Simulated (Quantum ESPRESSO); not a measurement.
# Which band structure is which?

CaS and BaS in one structure type (Fm3̄m), both computed with PBE in Quantum ESPRESSO. They differ in one element alone, Ca and Ba, which stand in one column of the periodic table. Each panel has its zero at its own valence-band top.

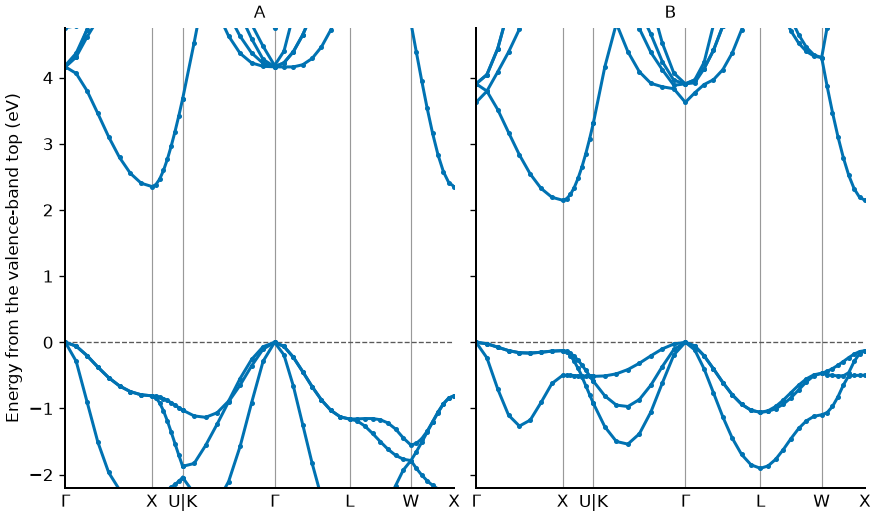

**Which panel shows which compound? The gap falls down the column in these runs.**

A is CaS and B is BaS.

| compound | a (Å) | gap on the path (eV) | kind | valence top | conduction bottom |
| --- | --- | --- | --- | --- | --- |
| CaS | 5.69 | 2.35 | indirect | Γ | X |
| BaS | 6.39 | 2.15 | indirect | Γ | X |

Both gaps are indirect on this path. Spin–orbit coupling is left out, which matters most for the heaviest of them.

Measured cost of this study's runs, whether or not they are used above (Quantum ESPRESSO's pw.x, PBE, 2 atoms), on shared hosts:

| run | formula | k-mesh | cutoff | hardware | wall time |
| --- | --- | --- | --- | --- | --- |
| SCF | CaS | 6×6×6 | 56 Ry | 4 MPI ranks of Arm Neoverse V2 | 3.4 s |
| bands at fixed density | CaS | – | 56 Ry | 4 MPI ranks of Arm Neoverse V2 | 3.6 s |
| SCF | BaS | 6×6×6 | 40 Ry | 4 MPI ranks of Arm Neoverse V1 | 3 s |
| bands at fixed density | BaS | – | 40 Ry | 4 MPI ranks of Arm Neoverse V1 | 2.9 s |

Each time is that of one step. Some steps read the files of earlier runs, which need not all be listed here.

[This study's Quantum ESPRESSO runs used version 7.5.]
